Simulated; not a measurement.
**Mg2C3: structure types compared**

Aim: relax 2 candidate structures of Mg2C3 by the same steps and rank them by energy.

Program: an electronic-structure code. Level of theory: DFT PBE, scalar-relativistic, plane waves, PAW. These are calculated values, not measurements.

1 further run of the same task is left out (set aside as unsound or not needed).

**1. The starting structure**

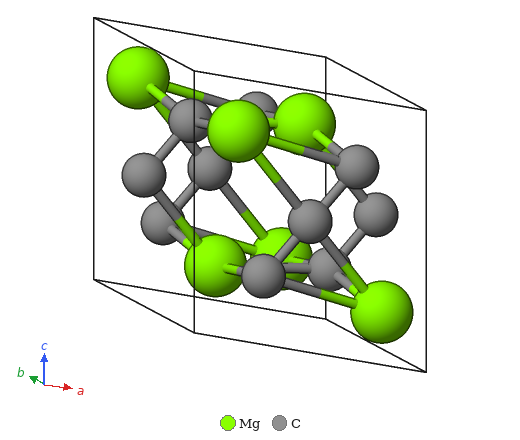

Start, viewed slightly off an axis; magnesium green, carbon grey. The cell drawn here is the conventional one.

As a file:

```cif
data_structure
_symmetry_space_group_name_H-M 'P 1'
_symmetry_Int_Tables_number 1
_cell_length_a 3.3700
_cell_length_b 3.3700
_cell_length_c 4.9866
_cell_angle_alpha 100.159
_cell_angle_beta 100.159
_cell_angle_gamma 88.425
_cell_volume 54.87
loop_
_atom_site_label
_atom_site_type_symbol
_atom_site_fract_x
_atom_site_fract_y
_atom_site_fract_z
_atom_site_occupancy
Mg1 Mg 0.80870 0.80870 0.20110 1
Mg2 Mg 0.19130 0.19130 0.79890 1
C1 C 0.29890 0.29890 0.26150 1
C2 C 0.70110 0.70110 0.73850 1
C3 C 0.50000 0.50000 0.50000 1
```

This is candidate A: structure reported for this formula (C2/m, No. 12).

**2. Quick check of gap, pressure and forces (candidate A)**

Input file input.yaml:

```yaml
crystal:
  lattice:
    - [2.4155, -2.35, 0.0]
    - [2.4155, 2.35, 0.0]
    - [-1.22707, 0.0, 4.83328]
  atoms:
    - { symbol: Mg, position: [0.8087, 0.8087, 0.2011] }
    - { symbol: Mg, position: [0.1913, 0.1913, 0.7989] }
    - { symbol: C, position: [0.2989, 0.2989, 0.2615] }
    - { symbol: C, position: [0.7011, 0.7011, 0.7385] }
    - { symbol: C, position: [0.5, 0.5, 0.5] }
basis:
  ecutwfc: 420
kpoints:
  mp_grid: { grid: [6, 6, 4] }
hamiltonian:
  xc: pbe
scf:
  occupations: { method: gaussian, width: 0.1 }
  lower_state_search: "off"
output:
  forces: true
  stress: true
  eigenvalues: true
```

Command:

```sh
$ dft run input.yaml --threads 1 --pin off --max-ram 2560MiB --backend cpu --events-out ev --progress --plain --runs-dir out
```

Log, shortened:

```text
[...]
SCF converged after 6 iterations
Free energy (F): -4599.337766 eV
[...]
E sigma→0 (E₀):  -4599.337766 eV
Fermi energy:    9.101516 eV
[...]
--- Forces (eV/Å), atoms counted from 1 ---
  atom   1  Mg     0.03229908    -0.00000000    -0.07527743
  atom   2  Mg    -0.03229908     0.00000000     0.07527743
  atom   3  C      0.22022518     0.00000000     0.41775594
  atom   4  C     -0.22022518    -0.00000000    -0.41775594
  atom   5  C     -0.00000000     0.00000000     0.00000000
[...]
--- Stress (GPa, compression-positive) ---
       -0.240612       0.000000      -1.218219
        0.000000       0.321218      -0.000000
       -1.218220      -0.000000      -0.964854
  P = ⅓ Tr σ = -0.2947 GPa (-2.947 kbar)
--- Band table (eV; the first three rows and the last of 47) ---
  k-point 0: bands = ["-67.0139", "-67.0097", "-33.8053", "-33.7776", "-33.7681", "-33.7552", "-33.7467", "-33.7338", "-7.7418", "-3.7942", "0.8158", "4.1487", "4.9039", "5.2854", "6.7318", "7.5127", "11.5578", "11.6386", "12.2691", "15.7633"]
[...]
```

Wall time 3.5 s (1 thread of Intel Xeon Platinum 8375C at 2.90GHz (Ice Lake), shared host); peak memory 0.38 GiB.

The probe gives pressure -0.3 GPa, largest force 0.47 eV/Å, gap on this mesh 1.74 eV. With stress or forces this large, a rough relaxation on a coarse mesh goes ahead of the careful one.

**3. A loose first relaxation (candidate A)**

Changes to input.yaml since step 2:

```diff
@@ -24 +24,6 @@
   eigenvalues: true
+relax:
+  adjacent_minimum: "off"
+  f_tol: 0.04
+  max_steps: 70
+  cell: { stress_tol: 0.4 }
```

Command:

```sh
$ dft run input.yaml --threads 1 --pin off --max-ram 2560MiB --backend cpu --events-out ev --progress --plain --runs-dir out
```

Log:

```text
Warning: RAYON_NUM_THREADS=1 ignored (pool sized by the plan → 1); use --threads N
Engine: dft, x86_64-unknown-linux-gnu
Pseudopotentials: kind: paw
Pseudopotential: Mg, paw, valence charge 10, recommended cutoff 420 eV (normal), Mg.paw
Pseudopotential: C, paw, valence charge 4, recommended cutoff 420 eV (normal), C.paw
Functional definition: PBE
  parameter kappa = 0.804
  parameter beta = 0.06672455060314922
  exchange = pbe_x(kappa = kappa, mu = beta*pi^2/3)
  correlation = pbe_c(beta = beta)
Crystal: 5 atoms, lattice volume = 54.872 Å³
Basis set: ecut = 420 eV, 1081 PW (Γ), exchange–correlation on 48×48×72 points (8 copies of the dense FFT grid, shifted against one another)
Bands: 21, of which v1, the nominal top of the filled ones, is band 16 counted from 1 (15 counted from 0)
Symmetry: 4 space group operations
Space group: C2/m (ITA 12), of the structure as read, at distance tolerance 3.8e-5 Å
k-points: 47 of 144
Non-local potential: Mg, projectors of the file, l = 0: 3, l = 1: 2, l = 2: 1
Non-local potential: C, projectors of the file, l = 0: 2, l = 1: 2, l = 2: 1
PAW form: soft (Blöchl's): semilocal exchange-correlation on the pseudo side does not see the compensation charge
PAW one-centre angular grid: Mg, 110 points (default); XC on 64 Gauss nodes
PAW one-centre angular grid: C, 110 points (default); XC on 64 Gauss nodes
Initial density: superposition of atomic densities (neutral atoms: chi_scale 0, normalization atom), corrected by the library's trained network
Initial wavefunctions: pseudopotential atomic-orbital guess
Functional: x = pbe(κ = 0.804, μ = 0.2195149727645171), c = pbe(β = 0.06672455060314922)
SCF iter   1: F=—  HF=-4599.336657 eV  |F-HF|=—  |Δ(HF+E_count)|=         —  Δρ=2.17e-3  dr2=1.74e-3  ethr=1.77e-3  ⟨swp⟩=5.4  Hψ=4552  notcnv=0
preconditioner: auto → none  [insulator: Δε(μ)=1.757 eV  Ē_g=11.457 eV  σ=0.100 eV  W_gap=1.00  n_scr=14 (ndim 8)  ℏωp=20.1 eV  f_vac=0.000  D(μ)=0.00/eV (n_scr^D=0)  ε∞_Penn≈4.1]
SCF iter   2: F=—  HF=-4599.337284 eV  |F-HF|=—  |Δ(HF+E_count)|=   6.28e-4  Δρ=9.61e-4  dr2=2.74e-4  ethr=5.43e-6  ⟨swp⟩=2.1  Hψ=2022  notcnv=0
SCF iter   3: F=—  HF=-4599.337691 eV  |F-HF|=—  |Δ(HF+E_count)|=   4.06e-4  Δρ=1.91e-4  dr2=1.00e-5  ethr=8.56e-7  ⟨swp⟩=3.0  Hψ=1709  notcnv=0
SCF iter   4: F=—  HF=-4599.337765 eV  |F-HF|=—  |Δ(HF+E_count)|=   7.41e-5  Δρ=4.63e-5  dr2=5.01e-7  ethr=3.14e-8  ⟨swp⟩=2.0  Hψ=1605  notcnv=0
iter 5 did not close the SCF: its close was put off for the readings that it lacked (scf_convergence_deferred on its scf_iter line)
SCF iter   5: F=-4599.337766 eV  HF=-4599.337766 eV  |F-HF|=2.60e-8  |Δ(HF+E_count)|=   8.85e-7  Δρ=8.19e-6  dr2=5.61e-8  ethr=1.56e-9  ⟨swp⟩=2.0  Hψ=1692  notcnv=0
SCF iter   6: F=-4599.337766 eV  HF=-4599.337766 eV  |F-HF|=1.64e-9  |Δ(HF+E_count)|=   1.21e-9  Δρ=2.34e-6  dr2=3.67e-9  ethr=1.75e-10  ⟨swp⟩=6.1  Hψ=4116  notcnv=0
SCF 1 converged in 6 iterations: F = -4599.337766 eV  dr2 = 3.67e-9
relax step   1: F+E_penalty+E_count = -4599.33776556 eV  Δ(F+E_penalty+E_count) = +0.000e0 eV  max|allowed force component| = 4.178e-1 eV/Å  Δτ_max = 0.0000 Å  P = -0.295 GPa  Ω = 54.872 Å³  (6 SCF iters, dr2 threshold 1.00e-7 eV, accepted)
Crystal: 5 atoms, lattice volume = 55.063 Å³
Basis set: ecut = 420 eV, 1091 PW (Γ), exchange–correlation on 48×48×72 points (8 copies of the dense FFT grid, shifted against one another)
Initial density: handed on by an earlier stage of this run
Initial wavefunctions: those handed on with the density
iter 1 solved again at ethr=5.40e-6 eV; its pass at ethr=3.10e-3 eV (dr2=1.73e-3 eV) is discarded
SCF iter   1: F=—  HF=-4599.341991 eV  |F-HF|=—  |Δ(HF+E_count)|=         —  Δρ=1.98e-3  dr2=1.70e-3  ethr=5.40e-6  ⟨swp⟩=2.3  Hψ=5317  notcnv=0
preconditioner: auto → none  [insulator: Δε(μ)=1.732 eV  Ē_g=11.455 eV  σ=0.100 eV  W_gap=1.00  n_scr=14 (ndim 8)  ℏωp=20.0 eV  f_vac=0.000  D(μ)=0.00/eV (n_scr^D=0)  ε∞_Penn≈4.1]
SCF iter   2: F=—  HF=-4599.341657 eV  |F-HF|=—  |Δ(HF+E_count)|=   3.34e-4  Δρ=8.16e-4  dr2=1.62e-4  ethr=5.32e-6  ⟨swp⟩=2.0  Hψ=1241  notcnv=0
SCF iter   3: F=—  HF=-4599.341754 eV  |F-HF|=—  |Δ(HF+E_count)|=   9.66e-5  Δρ=1.75e-4  dr2=6.98e-6  ethr=5.07e-7  ⟨swp⟩=2.1  Hψ=1302  notcnv=0
SCF iter   4: F=—  HF=-4599.341758 eV  |F-HF|=—  |Δ(HF+E_count)|=   3.92e-6  Δρ=3.45e-5  dr2=6.90e-7  ethr=2.18e-8  ⟨swp⟩=2.0  Hψ=1265  notcnv=0
iter 5 did not close the SCF: its close was put off for the readings that it lacked (scf_convergence_deferred on its scf_iter line)
SCF iter   5: F=-4599.341758 eV  HF=-4599.341758 eV  |F-HF|=5.47e-9  |Δ(HF+E_count)|=   3.74e-9  Δρ=6.34e-6  dr2=2.69e-8  ethr=2.16e-9  ⟨swp⟩=2.1  Hψ=1361  notcnv=0
SCF iter   6: F=-4599.341758 eV  HF=-4599.341758 eV  |F-HF|=2.60e-10  |Δ(HF+E_count)|=  7.69e-10  Δρ=1.13e-6  dr2=4.32e-10  ethr=8.40e-11  ⟨swp⟩=2.3  Hψ=3427  notcnv=0
SCF 2 converged in 6 iterations: F = -4599.341758 eV  dr2 = 4.32e-10
relax step   2: F+E_penalty+E_count = -4599.34175758 eV  Δ(F+E_penalty+E_count) = -3.992e-3 eV  max|allowed force component| = 8.747e-2 eV/Å  Δτ_max = 0.0151 Å  P = -0.177 GPa  Ω = 55.063 Å³  energy of the carried Pulay correction = -3.213e-4 eV  (6 SCF iters, dr2 threshold 5.00e-7 eV, accepted)
Crystal: 5 atoms, lattice volume = 55.144 Å³
iter 1 solved again at ethr=8.72e-7 eV; its pass at ethr=3.10e-3 eV (dr2=2.79e-4 eV) is discarded
SCF iter   1: F=—  HF=-4599.343147 eV  |F-HF|=—  |Δ(HF+E_count)|=         —  Δρ=1.01e-3  dr2=3.33e-4  ethr=8.72e-7  ⟨swp⟩=3.0  Hψ=5471  notcnv=0
preconditioner: auto → none  [insulator: Δε(μ)=1.721 eV  Ē_g=11.451 eV  σ=0.100 eV  W_gap=1.00  n_scr=14 (ndim 8)  ℏωp=20.0 eV  f_vac=0.000  D(μ)=0.00/eV (n_scr^D=0)  ε∞_Penn≈4.1]
SCF iter   2: F=—  HF=-4599.343143 eV  |F-HF|=—  |Δ(HF+E_count)|=   3.50e-6  Δρ=4.12e-4  dr2=3.58e-5  ethr=8.72e-7  ⟨swp⟩=2.0  Hψ=1362  notcnv=0
SCF iter   3: F=—  HF=-4599.343143 eV  |F-HF|=—  |Δ(HF+E_count)|=   7.26e-7  Δρ=1.02e-4  dr2=2.52e-6  ethr=1.12e-7  ⟨swp⟩=2.0  Hψ=1337  notcnv=0
iter 4 did not close the SCF: its close was put off for the readings that it lacked (scf_convergence_deferred on its scf_iter line)
SCF iter   4: F=-4599.343143 eV  HF=-4599.343143 eV  |F-HF|=4.20e-8  |Δ(HF+E_count)|=   4.48e-7  Δρ=2.11e-5  dr2=9.37e-8  ethr=7.88e-9  ⟨swp⟩=2.1  Hψ=1228  notcnv=0
iter 5 did not close the SCF: its close was put off for the readings that it lacked (scf_convergence_deferred on its scf_iter line)
SCF iter   5: F=-4599.343143 eV  HF=-4599.343143 eV  |F-HF|=2.00e-9  |Δ(HF+E_count)|=   5.72e-8  Δρ=3.78e-6  dr2=3.91e-9  ethr=2.93e-10  ⟨swp⟩=2.0  Hψ=1266  notcnv=0
SCF iter   6: F=-4599.343143 eV  HF=-4599.343143 eV  |F-HF|=6.37e-12  |Δ(HF+E_count)|=   2.47e-9  Δρ=2.93e-7  dr2=3.85e-11  ethr=1.22e-11  ⟨swp⟩=1.9  Hψ=2710  notcnv=0
SCF 3 converged in 6 iterations: F = -4599.343143 eV  dr2 = 3.85e-11
relax step   3: F+E_penalty+E_count = -4599.34314315 eV  Δ(F+E_penalty+E_count) = -1.386e-3 eV  max|allowed force component| = 5.792e-2 eV/Å  Δτ_max = 0.0043 Å  P = +0.099 GPa  Ω = 55.144 Å³  energy of the carried Pulay correction = -4.558e-4 eV  (6 SCF iters, dr2 threshold 5.00e-7 eV, accepted)
Crystal: 5 atoms, lattice volume = 55.132 Å³
iter 1 solved again at ethr=4.62e-7 eV; its pass at ethr=3.10e-3 eV (dr2=1.48e-4 eV) is discarded
SCF iter   1: F=—  HF=-4599.343409 eV  |F-HF|=—  |Δ(HF+E_count)|=         —  Δρ=4.05e-4  dr2=1.42e-4  ethr=4.62e-7  ⟨swp⟩=2.0  Hψ=5089  notcnv=0
preconditioner: auto → none  [insulator: Δε(μ)=1.704 eV  Ē_g=11.444 eV  σ=0.100 eV  W_gap=1.00  n_scr=14 (ndim 8)  ℏωp=20.0 eV  f_vac=0.000  D(μ)=0.00/eV (n_scr^D=0)  ε∞_Penn≈4.1]
SCF iter   2: F=—  HF=-4599.343454 eV  |F-HF|=—  |Δ(HF+E_count)|=   4.49e-5  Δρ=1.33e-4  dr2=4.89e-6  ethr=4.44e-7  ⟨swp⟩=2.0  Hψ=1246  notcnv=0
SCF iter   3: F=—  HF=-4599.343454 eV  |F-HF|=—  |Δ(HF+E_count)|=   6.24e-7  Δρ=6.35e-5  dr2=1.01e-6  ethr=1.53e-8  ⟨swp⟩=2.0  Hψ=1340  notcnv=0
iter 4 did not close the SCF: its close was put off for the readings that it lacked (scf_convergence_deferred on its scf_iter line)
SCF iter   4: F=-4599.343454 eV  HF=-4599.343454 eV  |F-HF|=9.79e-9  |Δ(HF+E_count)|=   1.65e-7  Δρ=7.20e-6  dr2=2.29e-8  ethr=3.15e-9  ⟨swp⟩=2.0  Hψ=1337  notcnv=0
iter 5 did not close the SCF: its close was put off for the readings that it lacked (scf_convergence_deferred on its scf_iter line)
SCF iter   5: F=-4599.343454 eV  HF=-4599.343454 eV  |F-HF|=6.03e-10  |Δ(HF+E_count)|=   1.77e-9  Δρ=1.49e-6  dr2=1.02e-9  ethr=7.14e-11  ⟨swp⟩=2.0  Hψ=1363  notcnv=0
SCF iter   6: F=-4599.343454 eV  HF=-4599.343454 eV  |F-HF|=4.46e-11  |Δ(HF+E_count)|=  1.46e-10  Δρ=3.75e-7  dr2=7.77e-11  ethr=3.19e-12  ⟨swp⟩=1.1  Hψ=2547  notcnv=0
SCF 4 converged in 6 iterations: F = -4599.343454 eV  dr2 = 7.77e-11
relax step   4: F+E_penalty+E_count = -4599.34345383 eV  Δ(F+E_penalty+E_count) = -3.107e-4 eV  max|allowed force component| = 2.575e-2 eV/Å  Δτ_max = 0.0016 Å  P = +0.057 GPa  Ω = 55.132 Å³  energy of the carried Pulay correction = -4.363e-4 eV  (6 SCF iters, dr2 threshold 5.00e-7 eV, accepted)
Initial wavefunctions: pseudopotential atomic-orbital guess (no wavefunctions were taken with the density)
iter 1 solved again at ethr=3.35e-8 eV; its pass at ethr=3.10e-3 eV (dr2=1.07e-5 eV) is discarded
SCF iter   1: F=—  HF=-4599.343796 eV  |F-HF|=—  |Δ(HF+E_count)|=         —  Δρ=3.55e-5  dr2=4.95e-8  ethr=3.35e-8  ⟨swp⟩=3.8  Hψ=7600  notcnv=0
preconditioner: auto → none  [insulator: Δε(μ)=1.705 eV  Ē_g=11.445 eV  σ=0.100 eV  W_gap=1.00  n_scr=14 (ndim 8)  ℏωp=20.0 eV  f_vac=0.000  D(μ)=0.00/eV (n_scr^D=0)  ε∞_Penn≈4.1]
SCF iter   2: F=—  HF=-4599.343879 eV  |F-HF|=—  |Δ(HF+E_count)|=   8.28e-5  Δρ=1.80e-5  dr2=1.34e-8  ethr=1.55e-10  ⟨swp⟩=2.4  Hψ=1760  notcnv=0
iter 3 did not close the SCF: its close was put off for the readings that it lacked (scf_convergence_deferred on its scf_iter line)
SCF iter   3: F=-4599.343880 eV  HF=-4599.343880 eV  |F-HF|=1.03e-8  |Δ(HF+E_count)|=   6.83e-7  Δρ=2.86e-6  dr2=2.96e-9  ethr=4.19e-11  ⟨swp⟩=2.9  Hψ=1755  notcnv=0
iter 4 did not close the SCF: its close was put off for the readings that it lacked (scf_convergence_deferred on its scf_iter line)
SCF iter   4: F=-4599.343880 eV  HF=-4599.343880 eV  |F-HF|=4.77e-10  |Δ(HF+E_count)|=   1.13e-8  Δρ=7.21e-7  dr2=9.83e-11  ethr=9.24e-12  ⟨swp⟩=2.0  Hψ=1225  notcnv=0
iter 5 did not close the SCF: its close was put off for the readings that it lacked (scf_convergence_deferred on its scf_iter line)
SCF iter   5: F=-4599.343880 eV  HF=-4599.343880 eV  |F-HF|=1.55e-11  |Δ(HF+E_count)|=  4.96e-10  Δρ=2.05e-7  dr2=1.34e-11  ethr=1.00e-12  ⟨swp⟩=2.1  Hψ=1513  notcnv=0
SCF iter   6: F=-4599.343880 eV  HF=-4599.343880 eV  |F-HF|=2.73e-12  |Δ(HF+E_count)|=  1.73e-11  Δρ=7.54e-8  dr2=1.36e-12  ethr=1.00e-12  ⟨swp⟩=2.0  Hψ=2399  notcnv=0
SCF 5 converged in 6 iterations: F = -4599.343880 eV  dr2 = 1.36e-12
relax step   5: F+E_penalty+E_count = -4599.34387965 eV  Δ(F+E_penalty+E_count) = -4.258e-4 eV  max|allowed force component| = 2.548e-2 eV/Å  Δτ_max = 0.0000 Å  P = +0.070 GPa  Ω = 55.132 Å³  stress off target by 2.81e-1 GPa  SCF on the basis re-selected at this cell (its energy is not comparable with the rows above)  (6 SCF iters)
basis re-selected at this cell: Δ(F+E_penalty+E_count) = -4.258e-4 eV, ΔP = +0.013 GPa vs the last step (what re-selecting the basis moved, of the pressure what is left beyond the Pulay correction that the steps carried, after the strain that the cell walked since its last selection, with what the two solves' SCF thresholds leave and, on support functions, any second-order correction that the steps lacked; it is no measure of the basis error at this ecutwfc). This SCF's stress stands 2.81e-1 GPa from its target on what of the cell is left free (relax.cell.stress_tol is 4.00e-1 GPa) and its largest allowed force component is 2.55e-2 eV/Å (relax.f_tol is 4.00e-2 eV/Å): within both
SCF converged after 6 iterations
Free energy (F): -4599.343880 eV
Harris-Foulkes:  -4599.343880 eV  (|F-HF|=2.73e-12)
Internal energy: -4599.343880 eV  (E = F + TS)
E sigma→0 (E₀):  -4599.343880 eV
Fermi energy:    9.058167 eV
--- Per-component energies (eV) ---
  E_band       = -643.980216
  E_kinetic    = 420.901516
  E_local      = -3252.018108  (includes V_loc(G=0)·N_el)
  E_nonlocal   = 272.058442
  E_hartree    = 1122.244002
  E_xc         = -203.166511
  E_vxc        = -254.721332  (∫ρ·V_xc dr)
  E_paw        = -881.620820  (= ΣΔE_a)
  E_vpaw       = -74.688751  (= ΣTr[D̂ρ^β])
  E_aug_tail   = 0.000026  (compensation charges beyond the density's cutoff)
  E_ewald      = -2077.742427
  E_smearing   = -0.000000  (= −TS)
  E_closure    = -0.000000  (closes the sum)
  Σ components = -4599.343880   (vs F -4599.343880, Δ=0.00e0)
--- Forces (eV/Å), atoms counted from 1 ---
  atom   1  Mg     0.00243050    -0.00000000    -0.00998759
  atom   2  Mg    -0.00243050     0.00000000     0.00998759
  atom   3  C      0.00075392     0.00000000    -0.02548377
  atom   4  C     -0.00075392    -0.00000000     0.02548377
  atom   5  C      0.00000000     0.00000000     0.00000000
  max |Σ_I F_I| component: 3.47e-18 eV/Å
--- Stress (GPa, compression-positive) ---
       -0.001301       0.000000      -0.030328
        0.000000      -0.066638      -0.000000
       -0.030329      -0.000000       0.278239
  P = ⅓ Tr σ = 0.0701 GPa (0.701 kbar)
--- Band table (eV; the first three rows and the last of 47) ---
  k-point 0: bands = ["-67.0883", "-67.0841", "-33.8804", "-33.8532", "-33.8414", "-33.8282", "-33.8212", "-33.8078", "-7.8011", "-3.8754", "0.7573", "4.0868", "4.8247", "5.1924", "6.7328", "7.4999", "11.4814", "11.6704", "12.3084", "15.5945", "15.8763"]
  k-point 1: bands = ["-67.0880", "-67.0844", "-33.8773", "-33.8567", "-33.8400", "-33.8293", "-33.8215", "-33.8075", "-7.7256", "-4.1400", "1.2258", "3.9733", "4.7301", "4.8061", "7.0029", "7.8333", "11.0109", "11.9809", "12.4953", "14.7977", "15.2836"]
  k-point 2: bands = ["-67.0876", "-67.0848", "-33.8726", "-33.8615", "-33.8388", "-33.8304", "-33.8218", "-33.8072", "-7.6434", "-4.3888", "1.7731", "3.8202", "4.3837", "4.6476", "7.2347", "8.2058", "11.3499", "11.6555", "12.1822", "14.0070", "15.2561"]
  k-point 46: bands = ["-67.0858", "-67.0848", "-33.8687", "-33.8672", "-33.8450", "-33.8370", "-33.8316", "-33.8144", "-6.6622", "-3.6642", "1.9935", "2.3528", "3.0268", "4.2233", "5.2785", "6.1580", "10.2838", "11.6280", "13.6621", "14.5816", "15.8036"]
--- Relaxed structure (4 steps of the walk, 4 accepted, 1 SCFs on fresh bases) ---
  F+E_penalty+E_count = -4599.34387965 eV   max|allowed force component| = 2.548e-2 eV/Å   (the final SCF, on the basis selected at the relaxed cell)
  cell:  # Å, volume = 55.1322 Å³
    - [2.4143996686450575, -2.3499947591878936, -0.0033061745284969244]
    - [2.4143996686450575, 2.3499947591878936, -0.0033061745284969192]
    - [-1.2331265032620096, 5.9679948777101664e-18, 4.860157459507405]
  atoms:
    - { symbol: Mg, position: [0.809559678133634, 0.809559678133634, 0.19869892089065025] }
    - { symbol: Mg, position: [0.1904403218663659, 0.1904403218663659, 0.8013010791093496] }
    - { symbol: C, position: [0.3011181117679898, 0.3011181117679898, 0.2630436077558283] }
    - { symbol: C, position: [0.6988818882320101, 0.6988818882320101, 0.7369563922441715] }
    - { symbol: C, position: [0.4999999999999999, 0.4999999999999999, 0.5] }
```

Run time: 14 s. Hardware: 1 thread of Intel Xeon Platinum 8375C at 2.90GHz (Ice Lake), shared host; peak memory 0.4 GiB.

Step by step:

| step | E - E(step 1) (eV/cell) | largest force component (eV/Å) | pressure (GPa) | volume (Å³) |
| --- | --- | --- | --- | --- |
| 1 | 0.0000 | 0.4178 | -0.29 | 54.87 |
| 2 | -0.0040 | 0.0875 | -0.18 | 55.06 |
| 3 | -0.0054 | 0.0579 | 0.10 | 55.14 |
| 4 | -0.0057 | 0.0257 | 0.06 | 55.13 |
| 5 | -0.0061 | 0.0255 | 0.07 | 55.13 |

Step 1 is the start. Step 5 repeats the geometry before it on a plane-wave basis chosen anew for that cell, so its energy need not be comparable with the rows above.

Lengths and angles in the start's conventional setting:

|  | before | after | change |
| --- | --- | --- | --- |
| a (Å) | 4.831 | 4.829 | 0.0 % |
| b (Å) | 4.700 | 4.700 | 0.0 % |
| c (Å) | 4.987 | 5.014 | +0.6 % |
| β (°) | 104.25 | 104.32 | +0.1 % |
| volume (Å³/atom) | 10.97 | 11.03 | +0.5 % |
| shortest distance (Å) | 1.338 | 1.330 | -0.6 % |
| space group (0.01 Å) | C2/m | C2/m | same |

The run keeps the 4 symmetry operations of the start, so it could not have lowered the symmetry.

[end of part 1 of 4]
